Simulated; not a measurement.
# Relaxation around Mo on the Si site in Si₃N₄

Mo on the Si site in Si₃N₄, a crystal with space group P6₃/m: charge state +2, in a supercell of 126 atoms. The atoms were relaxed with PBEsol.

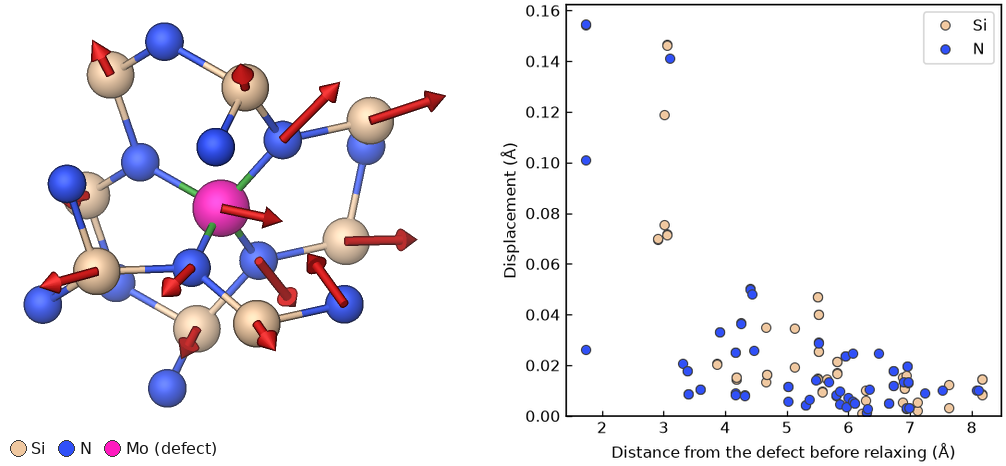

Left: the surroundings of the defect before relaxing, with arrows 10 times as long as the displacements. Right: how far each other atom moves.

The nearest neighbours of the Mo atom are four N. Their distance from it grows from 1.74 to 1.85 Å on average. Mo itself leaves the site's centre by 0.11 Å. The largest displacement of another atom is 0.15 Å; beyond 4.4 Å, half the shortest distance between a defect and its periodic image, no atom moves by more than 0.06 Å.

Measured cost: 5 min on 4 threads of Intel Xeon Platinum 8259CL at 2.50GHz (Skylake/Cascade Lake), shared host (relaxation of atoms, PBEsol, Si53MoN72, 126 atoms, charge +2, k-mesh 1×1×1, cutoff 420 eV).
